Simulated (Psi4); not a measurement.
# C2H6S (dimethyl sulfide): CAM-B3LYP/cc-pVDZ

What is the vertical ionisation energy of C2H6S (dimethyl sulfide) at CAM-B3LYP/cc-pVDZ? 

The calculation is run with Psi4 1.11.

1 further run of the same task is left out (set aside as unsound or not needed).

**The experiment to reproduce.**

NIST CCCBDB quotes, for the gas: dipole moment 1.5 D.

The runs below are set against these values where they give the same quantity.

## 1. The system as given

The species is C2H6S (9 atoms), meant as a singlet with charge 0. As SMILES, `CSC`. The shape is that of a PBE0-D4/def2-TZVP optimisation.

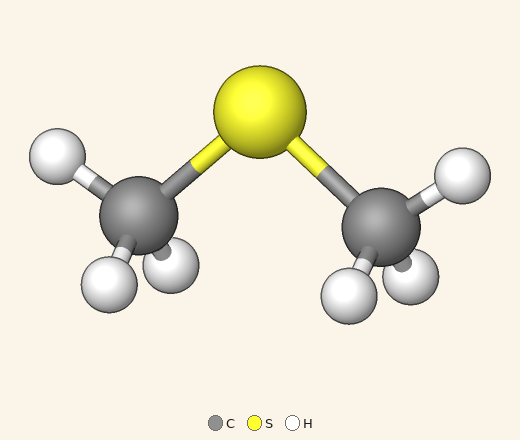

The structure, seen from a chosen angle (carbon grey, sulfur yellow, hydrogen white).

## 2. Energy and forces at CAM-B3LYP/cc-pVDZ

Contents of c2h6s.inp:

```
memory 1600 mb

molecule m {
  C
  S 1 R2
  C 2 R3 1 A3
  H 1 R4 2 A4 3 D4
  H 1 R5 4 A5 2 D5
  H 1 R6 5 A6 4 D6
  H 3 R7 2 A7 1 D7
  H 3 R8 7 A8 2 D8
  H 3 R9 8 A9 7 D9

  R2 = 1.795249
  R3 = 1.795228
  A3 = 99.41978
  R4 = 1.091968
  A4 = 111.23488
  D4 = -61.27834
  R5 = 1.09044
  A5 = 108.70634
  D5 = 117.81037
  R6 = 1.091999
  A6 = 108.70764
  D6 = -119.31711
  R7 = 1.091924
  A7 = 111.23508
  D7 = 61.29429
  R8 = 1.090445
  A8 = 108.70367
  D8 = -117.81096
  R9 = 1.091982
  A9 = 108.70535
  D9 = 119.31639
  symmetry c1
}

set {
  basis cc-pVDZ
  puream true
  e_convergence 1e-09
  d_convergence 1e-08
  scf_type pk
  dft_radial_points 99
  dft_spherical_points 590
}

e_tot, wfn = gradient('cam-b3lyp', return_wfn=True)
oeprop(wfn, 'DIPOLE', 'QUADRUPOLE', 'LOWDIN_CHARGES')
print_variables()
```

Run with:

```sh
$ psi4 c2h6s.inp c2h6s.out -n 1
```

c2h6s.out:

```text
[...]
  Running in c1 symmetry.
[...]
  Nuclear repulsion =  111.397048182092632
[...]
  Multiplicity = 1
[...]
  Nalpha       = 17
  Nbeta        = 17
[...]
    Number of basis functions: 76
[...]
   @RKS iter   1:  -477.80318853718813   -3.18310e-01   7.22168e-03 DIIS/ADIIS
[...]
   @RKS iter  10:  -477.96482460165845   -2.44427e-12   4.59481e-09 DIIS
[...]
    Orbital Energies [Eh]
    ---------------------
    Doubly Occupied:
       1A    -88.932400     2A    -10.277999     3A    -10.277971
       4A     -7.996039     5A     -5.961735     6A     -5.957604
       7A     -5.950166     8A     -0.882019     9A     -0.783748
      10A     -0.669012    11A     -0.508055    12A     -0.506637
      13A     -0.488791    14A     -0.471160    15A     -0.422401
      16A     -0.368204    17A     -0.273213
[...]
  @RKS Final Energy:  -477.96482460165845
   => Energetics <=
    Nuclear Repulsion Energy =            111.3970481820926324
    One-Electron Energy =                -877.3745425464553591
    Two-Electron Energy =                 316.9584316200068770
    DFT Exchange-Correlation Energy =     -28.9457618573025677
    Empirical Dispersion Energy =           0.0000000000000000
    VV10 Nonlocal Energy =                  0.0000000000000000
    Total Energy =                       -477.9648246016584494
[...]
  -Total Gradient:
     Atom            X                  Y                   Z
    ------   -----------------  -----------------  -----------------
       1        0.000011934363    -0.000100545352     0.001000888492
       2        0.000005756797    -0.007384366300    -0.006253001526
       3        0.000024748714     0.000965666922    -0.000287123390
       4       -0.004492904339     0.002545230849     0.002370728157
       5        0.000001049532    -0.005154808265     0.001945303487
       6        0.004477108802     0.002534512304     0.002360714768
       7       -0.004516094929     0.002768743477     0.002137336225
       8        0.000002921594     0.001070906887    -0.005402151389
       9        0.004485480726     0.002748058205     0.002121706423
[...]
 Multipole Moments:
 ------------------------------------------------------------------------------------
     Multipole            Electronic (a.u.)      Nuclear  (a.u.)        Total (a.u.)
 ------------------------------------------------------------------------------------
 L = 1.  Multiply by 2.5417464519 to convert [e a0] to [Debye]
 Dipole X            :          0.0000131            0.0000137            0.0000268
 Dipole Y            :          2.9745104           -3.4228800           -0.4483696
 Dipole Z            :          2.5216501           -2.9017455           -0.3800954
 Magnitude           :                                                    0.5877991
 L = 2.  Multiply by 1.3450342976 to convert [e a0^2] to [Debye ang]
 Quadrupole XX       :        -32.4754385           11.3812930          -21.0941456
 Quadrupole XY       :         -0.0003712            0.0004399            0.0000687
[...]
```

It took 36 s on 1 thread of AMD EPYC 7R43 (Zen 3), shared host; peak memory 0.94 GiB.

## 3. The doublet cation: the energy at UCAM-B3LYP/cc-pVDZ

Contents of job.in:

```
memory 1.6 GB

molecule {
  1 2
  C     -0.474900     1.046900    -0.732500
  S      0.826500    -0.185400    -0.836000
  C      0.522600    -1.063400     0.700100
  H     -1.461300     0.579200    -0.706700
  H     -0.404700     1.666000    -1.627400
  H     -0.347400     1.684100     0.145100
  H     -0.474300    -1.508800     0.710500
  H      1.262800    -1.861300     0.767400
  H      0.639300    -0.403800     1.562500
  units angstrom
  symmetry c1
}

set basis cc-pVDZ
set reference uks
set puream true
set e_convergence 1e-09
set d_convergence 1e-08
set scf_type pk
set dft_radial_points 99
set dft_spherical_points 590
set maxiter 200

e, wfn = energy("cam-b3lyp", return_wfn=True)
oeprop(wfn, "QUADRUPOLE", "MAYER_INDICES", "LOWDIN_CHARGES")
```

Run with:

```sh
$ psi4 job.in job.out -n 1
```

job.out:

```text
[...]
  Running in c1 symmetry.
[...]
  Nuclear repulsion =  111.397065897572247
[...]
  Multiplicity = 2
[...]
  Nalpha       = 17
  Nbeta        = 16
[...]
    Number of basis functions: 76
[...]
   @UKS iter   1:  -477.50217014290683   -1.72911e-02   6.99239e-03 DIIS/ADIIS
[...]
   @UKS iter  13:  -477.64823619855196   -1.70530e-12   2.86622e-09 DIIS
[...]
   @S^2 Observed:                7.539017477E-01
[...]
    Orbital Energies [Eh]
    ---------------------
    Alpha Occupied:
       1A    -89.281870     2A    -10.512408     3A    -10.512378
       4A     -8.341113     5A     -6.309937     6A     -6.301807
       7A     -6.297532     8A     -1.171526     9A     -1.023408
      10A     -0.933373    11A     -0.760659    12A     -0.743586
      13A     -0.738406    14A     -0.705486    15A     -0.663324
      16A     -0.645297    17A     -0.598487
    Alpha Virtual:
      18A     -0.150406    19A     -0.111350    20A     -0.086723
      21A     -0.039311    22A     -0.035572    23A     -0.016343
      24A     -0.005549    25A      0.011849    26A      0.171777
[...]
  @UKS Final Energy:  -477.64823619855196
   => Energetics <=
    Nuclear Repulsion Energy =            111.3970658975722472
    One-Electron Energy =                -867.9879153051754201
    Two-Electron Energy =                 307.6891592739816019
    DFT Exchange-Correlation Energy =     -28.7465460649303921
    Empirical Dispersion Energy =           0.0000000000000000
    VV10 Nonlocal Energy =                  0.0000000000000000
    Total Energy =                       -477.6482361985519560
[...]
 Multipole Moments:
 ------------------------------------------------------------------------------------
     Multipole            Electronic (a.u.)      Nuclear  (a.u.)        Total (a.u.)
 ------------------------------------------------------------------------------------
 L = 1.  Multiply by 2.5417464519 to convert [e a0] to [Debye]
 Dipole X            :          2.7283472           -3.1025308           -0.3741836
 Dipole Y            :         -0.6021147            0.6846892            0.0825746
 Dipole Z            :         -2.7866922            3.1688697            0.3821775
 Magnitude           :                                                    0.5411946
 L = 2.  Multiply by 1.3450342976 to convert [e a0^2] to [Debye ang]
 Quadrupole XX       :        -65.2648913           49.5904328          -15.6744584
 Quadrupole XY       :         40.1832932          -41.7679950           -1.5847018
[...]
```

It took 38 s on 1 thread of AMD EPYC 7R43 (Zen 3), shared host; peak memory 0.92 GiB.

## 4. Results

At CAM-B3LYP/cc-pVDZ:

| quantity | value |
| --- | --- |
| singlet C2H6S: total energy | -477.96482 Eh |
| singlet C2H6S: dipole moment | 1.49 D |
| singlet C2H6S: HOMO energy | -7.43 eV |
| singlet C2H6S: LUMO energy | 2.68 eV |
| singlet C2H6S: HOMO–LUMO gap | 10.12 eV |
| singlet C2H6S: largest force on an atom | 0.498 eV/Å |
| doublet cation: total energy | -477.64824 Eh |
| doublet cation: HOMO energy (highest over α and β) | -16.29 eV |
| doublet cation: LUMO energy (lowest over α and β) | -9.77 eV |
| doublet cation: ⟨S²⟩ | 0.754 |
| vertical ionisation energy (to the doublet cation) | 8.615 eV |

Removing an electron at fixed nuclei costs 8.61 eV (199 kcal/mol). The largest force (singlet C2H6S) is 0.50 eV/Å: the shape isn't a stationary point for this species at this level. −ε(HOMO) before ionisation, 7.43 eV, is 1.18 eV below this ionisation energy. At CAM-B3LYP/cc-pVDZ: Experiment gives 1.50 D for the dipole moment (NIST CCCBDB), so the computed value is within 0.01 D.
